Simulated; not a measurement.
System: MnGa2S4, space group R3m.

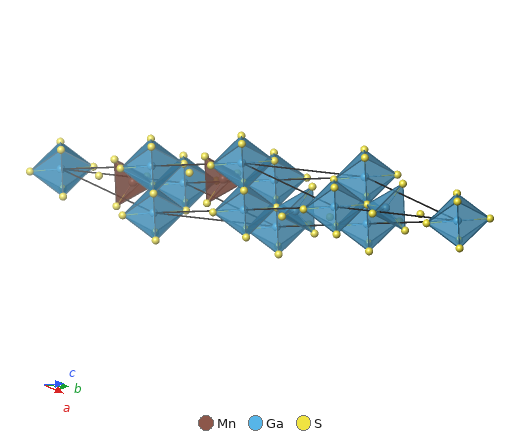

The structure (manganese brown, gallium blue, sulfur yellow). Bonds to atoms that aren't drawn are left out. Some periodic images of atoms are drawn too.

```xyz
14
Lattice="1.8724 1.0811 12.4021 -1.8724 1.0811 12.4021 0.0000 -4.3242 24.8042" Properties=species:S:1:pos:R:3 pbc="T T T"
Mn    0.0000    0.0000    8.7303
Mn    0.0000   -2.1621   21.1324
Ga    0.0000    0.0000   37.1783
Ga    0.0000   -2.1621   49.5804
Ga    0.0000    0.0000   28.4601
Ga    0.0000   -2.1621   40.8622
S     0.0000    0.0000   32.6727
S     0.0000   -2.1621   45.0748
S     0.0000    0.0000    4.5901
S     0.0000   -2.1621   16.9922
S     0.0000    0.0000   11.1659
S     0.0000   -2.1621   23.5679
S     0.0000    0.0000   26.1763
S     0.0000   -2.1621   38.5784
```

Level of theory: LDA with U = 2.4 eV on Mn d; plane-wave spin-polarised DFT, collinear, default PAW files, self-consistent single point. Settings: cutoff 420 eV, 8×8×4 k-mesh, Fermi-Dirac occupations, smearing width 0.02 eV, search for lower states off, initial order antiferro q=(0,0,1/2) +-, supercell matrix ([1, 0, 0], [0, 1, 0], [0, 0, 2]), start orbitals matrices of the lowest run so far, PAW set soft 2, starting moments on Mn, summing to 0 μB. Functional: LDA with U = 2.4 eV on Mn d. The cell is a computed entry of a database, at its computed volume; whether it is the phase that this substance takes at low temperature was not checked, so the results belong to this structure alone. The program's own search for lower states was off in the run that this rests on.

Question: Give the site moment at this level of theory.

Opposed moments of equal size cancel, so the cell has no net moment. Symmetry leaves 7 kinds of site among the 14 atoms, and equivalent atoms carry values of equal size. Of the site moment by atom, the largest in size is 3.89 μB, on Mn1.

Site moment by atom:

```
atom  site moment (μB)
 Mn1              3.89
 Mn2             -3.89
 Ga3              0.00
 Ga4              0.00
 Ga5              0.00
 Ga6              0.00
  S7              0.01
  S8             -0.01
  S9              0.00
 S10              0.00
 S11              0.00
 S12              0.00
 S13              0.01
 S14             -0.01
```

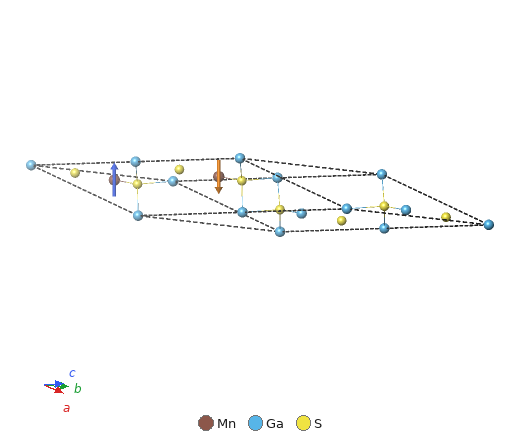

Site moment as arrows, the longest 3.89 μB. Up and down stand for the sign. Arrows give size and sign along the axis of quantisation, drawn up and down the page. The two directions have two colours.

Run time: 1.9 min on 4 threads of Arm Neoverse V2, shared host (SCF, LDA+U, spin-polarised, MnGa2S4, 14 atoms, k-mesh 8×8×4, cutoff 420 eV).

[Logs and program files are shortened in this print: banners, set-up blocks, solver, clock and traceback lines can be left out without a mark of their own.]

[Logs are printed without paths, hosts, clocks, repeated set-up lines and the standing remarks that a program may print on its own settings, such as how far it seeks lower states.]

[Hosts, paths, dates, database ids (printed as entryN), source tags and the programs' standing remarks are cut or masked in the printed files.]

[Where a cell is said to come from a database of computed structures, the database is the Materials Project.]
